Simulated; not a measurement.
# Phonon branches of CaPd₂Ge₂

CaPd₂Ge₂ (space group I4/mmm, No. 139), a = 4.268 Å and c = 10.098 Å. Frequencies computed with PBEsol by linear response on a 4 × 4 × 4 mesh of wavevectors (a plane-wave cutoff of 420 eV and 12 × 12 × 12 k-points), at the computed lattice constants. The density of states is smoothed a little.

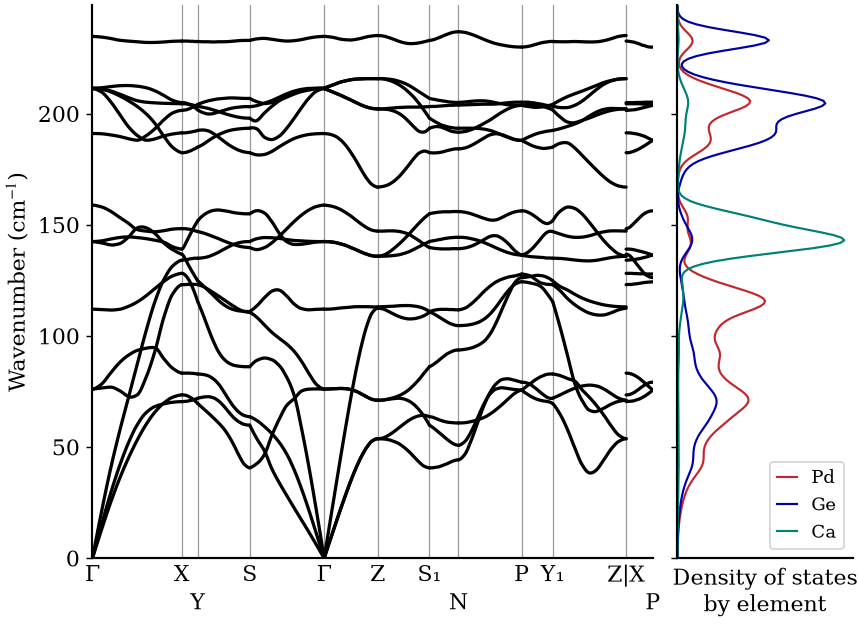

**What is the highest frequency on the path, in cm⁻¹ and in THz?** 237 cm⁻¹, which is 7.10 THz.

**Which of the acoustic branches coincide along a line from Γ?** Along Γ–Z, for example, the two lowest branches coincide: they are the transverse acoustic pair, which reaches 53.8 cm⁻¹ at Z.

**How many atoms does the primitive cell hold, judging by the number of branches?** Five: there are 15 branches, three for each atom.

**What is the widest gap in the spectrum on these lines?** It runs from 216 to 230 cm⁻¹, with 14 branches below it.

Run time: 37 s on 1 × NVIDIA GB200 (shared by up to 2 runs) with 16 threads of Arm Neoverse V2, shared host (DFPT phonons, PBEsol, CaGe2Pd2, 5 atoms, k-mesh 12×12×12, cutoff 420 eV, q-mesh 4×4×4).
